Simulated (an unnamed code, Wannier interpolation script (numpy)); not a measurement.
# CoO: Hall response under strain, part 2 of 2

How sensitive is the Hall response of CoO to the lattice?

unnamed code; PBE, plane waves, spinors with spin–orbit coupling; Wannier interpolation.

So far. Step 5 (The state with spin–orbit coupling, the unnamed code): The run ends ferromagnetic, in the typed pattern. Step 6 (Wannier functions): The run wrote the overlaps, projections and energies for the next step.

## (7) Interpolation on dense meshes

Level of this step: Wannier interpolation of PBE plane-wave DFT on spinors with spin-orbit coupling, norm-conserving fully relativistic potentials; rigid bands, intrinsic parts; majority spin along the axis (Wannier interpolation script (numpy)).

The script again builds its own model from the overlaps and sums it.

berry.in

```
seed = w
model = projections
fermi_energy = 14.97082
temperature = 200
threads = 2
electrons = 15
moments = 0.000 0.000 2.511  -0.000 -0.000 0.684
meshes = 30 30 30  60 60 60  90 90 90
reduce_mesh = true
outer_window = -5.76 29.22
frozen_window = -5.76 16.53
subspace_iterations = 15
spread_steps = 150
start = atomic
broadening = 0.2
plane = -0.5 -0.0 -0.5  1 0 0  0 0 1
plane_points = 61
node_window = 0.2
node_mesh = 14
tight_binding_limit = true
bands_file = bands.tsv
path = 0 0 0  0 -0 0.5  0.25 0.25 0.25  -0 0.5 0  0 0 0  0.5 0.5 -0.5
check_window = 1.5
```

On the command line:

```bash
$ python berry.py berry.in
```

Numbers of over 12 decimals in the logs are rounded to 6 here.

The log of the run:

```text
Wannier interpolation of Berry-phase quantities

 bands 34, functions 20, k-points 216 (6 6 6), neighbours 12
 states in the outer window: 20 to 25; frozen: 16 to 19
 subspace: Omega_I = 11.9008 A^2 after 15 iterations; least singular value of the projections 4.09e-01; spread descent 17 steps; share on the trial orbitals 0.9943
 total spread 13.9105 A^2
   n      centre (A)                     spread (A^2)
   1    0.0000    0.0000    0.0000     1.8165
   2    0.0000    0.0000    0.0000     1.9017
   3    0.0000    0.0000    0.0000     0.4089
   4    0.0000    0.0000    0.0000     0.4536
   5    0.0000    0.0000    0.0000     0.4735
   6    0.0000    0.0000    0.0000     0.5372
[...]
sums are averaged over 16 operations of the point group (8 with time reversal)
 Fermi level of the model for 15 electrons at 200 K: 14.9746 eV (+4 meV from the typed one)

 bands on the path within 1.5 eV of the Fermi level: miss against the run's own, r.m.s. 6.7 meV, largest 60 meV (720 levels)
 model ready after 17 s

 anomalous Hall conductivity at the Fermi level (S/cm)
   mesh            T = 0: yz          zx          xy    |  T: yz          zx          xy       seconds   points summed
   30   30   30          0.0         0.0      -932.7  |         0.0         0.0      -831.4      18.9     27000
   60   60   60          0.0         0.0      -913.7  |         0.0         0.0      -832.1      15.4     22032
   90   90   90          0.0         0.0      -903.8  |         0.0         0.0      -827.7      41.6     62208
 mesh 30 30 30: spin Hall z:xy x:yz y:zx    -427.5      72.2      69.7; orbital    -857.8    -847.4   -1028.9; Nernst   0.000   0.000   2.493
 mesh 60 60 60: spin Hall z:xy x:yz y:zx    -427.7      72.0      70.3; orbital    -860.6    -852.3   -1036.1; Nernst   0.000   0.000   2.495
 mesh 90 90 90: spin Hall z:xy x:yz y:zx    -427.6      72.1      70.2; orbital    -862.3    -852.0   -1036.1; Nernst   0.000   0.000   2.430
 without the off-diagonal position elements, mesh 60 60 60, at T:         0.0         0.0      -836.1
 largest part removed by the averaging on the shifted mesh 30 30 30 (noise of model and mesh): ahc 5, shc 2, ohc 30

 at the Fermi level, T = 200 K: states below 15.000, density of states 3.471 /eV a cell
 anomalous Nernst conductivity yz zx xy (A/(m K)):     0.000     0.000     2.430
 plasma energies xx yy zz (eV):    2.384    2.384    2.708
 spin moment of the model (muB):    0.000    0.000    2.958
 orbital moment about the atoms (muB):   0.0000   0.0000   0.2029
 spin Hall conductivity ((hbar/e) S/cm); rows current, columns field
   x         0.0        0.0        0.0
             0.0        0.0       72.1
             0.0      -70.2        0.0
   y         0.0        0.0      -72.1
             0.0        0.0        0.0
            70.2        0.0        0.0
   z         0.0     -427.6        0.0
           427.6        0.0        0.0
             0.0        0.0        0.0
 orbital (atom-centred) Hall conductivity ((hbar/e) S/cm); rows current, columns field
   x         0.0        0.0        0.0
             0.0        0.0     -852.0
             0.0     1036.1        0.0
   y         0.0        0.0      852.0
             0.0        0.0        0.0
         -1036.1        0.0        0.0
   z         0.0     -862.3        0.0
           862.3        0.0        0.0
             0.0        0.0        0.0
[...]
curvature map on 61 x 61 points: largest |Omega| x y z (A^2)       86.9       86.9       45.5

 touching points of neighbouring bands within 0.2 eV: 34 found (15 s; the search isn't exhaustive)
    k (fractional)              lower band  E-EF (eV)  Chern number
  -0.0021   0.0021   0.2126       15      -0.175 line or unresolved
   0.2132  -0.2132   0.0003       15      -0.172 line or unresolved
  -0.2132   0.2132   0.0003       15      -0.172 line or unresolved
   0.1121   0.1121   0.3879       15       0.111 line or unresolved
  -0.1121  -0.1121  -0.3879       15       0.111 line or unresolved
   0.3879   0.3879   0.1121       15       0.111 line or unresolved
  -0.3879  -0.3879  -0.1121       15       0.111 line or unresolved
  -0.2330   0.2330  -0.2499       15      -0.048 line or unresolved
   0.2330  -0.2330  -0.2499       15      -0.048 line or unresolved
  -0.1558   0.1558  -0.2589       15      -0.044 line or unresolved
   0.1558  -0.1558  -0.2589       15      -0.044 line or unresolved
   0.2096  -0.2096   0.0051       15      -0.189 line or unresolved
  -0.2096   0.2096   0.0051       15      -0.189 line or unresolved
  -0.1370   0.1370   0.2448       15      -0.087 line or unresolved
   0.1370  -0.1370   0.2448       15      -0.087 line or unresolved
  -0.2103   0.2103  -0.0046       15      -0.185 line or unresolved
   0.2103  -0.2103  -0.0046       15      -0.185 line or unresolved
   0.2119  -0.2119   0.0031       15      -0.178 line or unresolved
  -0.2119   0.2119   0.0031       15      -0.178 line or unresolved
  -0.2632   0.2632   0.1660       15      -0.033 line or unresolved
   0.2632  -0.2632   0.1660       15      -0.033 line or unresolved
   0.2651  -0.2651  -0.1741       15      -0.029 line or unresolved
  -0.2651   0.2651  -0.1741       15      -0.029 line or unresolved
   0.0234   0.0235  -0.0235       17       0.002 line or unresolved
  -0.2387   0.2387   0.2448       15      -0.048 line or unresolved
   0.2387  -0.2387   0.2448       15      -0.048 line or unresolved
   0.1544  -0.1544   0.2582       15      -0.046 line or unresolved
  -0.1544   0.1544   0.2582       15      -0.046 line or unresolved
   0.2363  -0.2363  -0.2470       15      -0.048 line or unresolved
  -0.2363   0.2363  -0.2470       15      -0.048 line or unresolved
   0.2563  -0.2563   0.2240       15      -0.044 line or unresolved
  -0.2563   0.2563   0.2240       15      -0.044 line or unresolved
  -0.1460   0.1460  -0.2527       15      -0.061 line or unresolved
   0.1460  -0.1460  -0.2527       15      -0.061 line or unresolved

 done after 122 s
```

Elapsed: 2 min, on 2 threads of Arm Neoverse N1, shared host; peak memory 0.29 GiB; 3.6 min of CPU time.

The model follows the run's bands within 1.5 eV of the Fermi energy to 6.7 meV r.m.s. and 60 meV at worst, inside the 50 and 400 meV that were set as limits.

On the meshes from coarse to fine the Hall conductivity along the spin axis at 200 K reads -831, -832 and -828 S/cm. The last step changes it by under 1 %, so at the Fermi energy the sum has settled for this model.

On the meshes from coarse to fine the spin Hall component z:xy at 200 K reads -428, -428 and -428 (hbar/e) S/cm. The last step changes it by under 1 %, so at the Fermi energy the sum has settled for this model.

## (8) The other members

The remaining members follow the same steps, on meshes that follow the cell. Their meshes and the values on the three meshes of the zone sum are listed; a run whose values don't stand shows the reason.

| run | SCF mesh | Wannier mesh | finest sum | net moment (μB) | Hall value where the run is magnetic, else spin Hall, on the three meshes |
| --- | --- | --- | --- | --- | --- |
| axial strain -0.040 | 10×10×10 | 6×6×6 | 90×90×90 | 2.92 | 8, 4, 5 |
| axial strain +0.040 | 10×10×10 | 7×7×7 | 77×77×77 | 2.94 | -911, -908, -907 |
| axial strain +0.020 | 10×10×10 | 6×6×6 | 90×90×90 | 2.96 | -1009, -999, -1008 |

## (9) Trends

| run | Hall conductivity along the spin axis (S/cm) | spin Hall conductivity ((hbar/e) S/cm) | miss along the path near the Fermi energy, r.m.s. (eV) | core-minutes |
| --- | --- | --- | --- | --- |
| unstrained | -832 | -422 | 0.00724 | 10 |
| volume strain -0.030 | -828 | -428 | 0.00670 | 9.0 |
| axial strain -0.040 | 5 | -36 | 0.00527 | 10 |
| axial strain +0.040 | -907 | -521 | 0.00467 | 8.5 |
| axial strain +0.020 | -1008 | -527 | 0.00541 | 8.7 |

The runs together. Table of anomalous Hall conductivity by shift of the Fermi energy, zero at the neutral filling:

| shift of the Fermi energy (eV) | unstrained (S/cm) | volume strain -0.030 (S/cm) | axial strain -0.040 (S/cm) | axial strain +0.040 (S/cm) | axial strain +0.020 (S/cm) |
| --- | --- | --- | --- | --- | --- |
| -1.5 | -16.2 | -10.8 | -87.8 | 6.8 | 29.7 |
| -1.0 | 68.6 | 45.5 | 60.4 | -9.4 | 60.1 |
| -0.5 | 17.9 | 50.7 | 15.8 | -183 | -35.2 |
| 0.0 | -832 | -828 | 5.40 | -907 | -1008 |
| 0.5 | 27 | 30.3 | 3.9 | 22.5 | 27.5 |
| 1.0 | 84.1 | 70.1 | 222 | 60.6 | 61.2 |
| 1.5 | 66.8 | 135 | 47.7 | 22.7 | 8.1 |

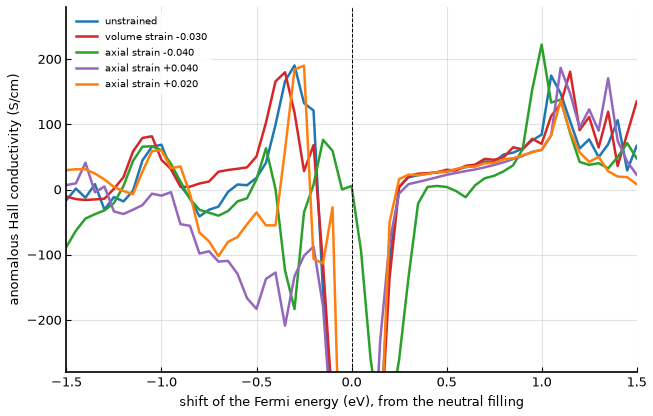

Anomalous Hall conductivity, plotted against shift of the Fermi energy.

## (10) What came out

* Hall conductivity along the spin axis, unstrained: -832 S/cm
* Hall conductivity along the spin axis, volume strain -0.030: -828 S/cm
* Hall conductivity along the spin axis, axial strain -0.040: 5 S/cm, in doubt
* Hall conductivity along the spin axis, axial strain +0.040: -907 S/cm
* Hall conductivity along the spin axis, axial strain +0.020: -1008 S/cm

The Hall conductivity along the spin axis spans -1008 to 5, but some of these values are in doubt, so no trend is shown. Atoms moved with the cell and were not relaxed. In doubt for axial strain -0.040: the Hall value (on the coarsest mesh the averaging over the point group removed a part that isn't small against it). The net moments of the self-consistent runs, an atom, are 1.48 μB (unstrained), 1.46 μB (volume strain -0.030), 1.46 μB (axial strain -0.040), 1.47 μB (axial strain +0.040) and 1.48 μB (axial strain +0.020). The last mesh step of the sums reaches 8.6 S/cm, and differences under that aren't resolved. Some of the Wannier steps also ran the program's own minimisation, which adds to their cost and isn't used in the sums. Axial strain changes the main axis by the stated share at fixed volume. Only the intrinsic part is computed; wherever there are carriers, scattering adds side-jump and skew parts of either sign. The typed magnetic state was kept; it was not shown to be the lowest, and a real sample may order otherwise. Without a Hubbard U, semilocal functionals describe the d shells of such compounds poorly.

[Logs and program files are shortened in this print: banners, set-up blocks, solver, clock and traceback lines can be left out without a mark of their own.]

[Logs are printed without paths, hosts, clocks, repeated set-up lines and the standing remarks that a program may print on its own settings, such as how far it seeks lower states.]

[Hosts, paths, dates, database ids (printed as entryN), source tags and the programs' standing remarks are cut or masked in the printed files.]

[Where a cell is said to come from a database of computed structures, the database is the Materials Project.]

[Lattice constants of own cells that a recipe calls measured were typed without a cited source.]
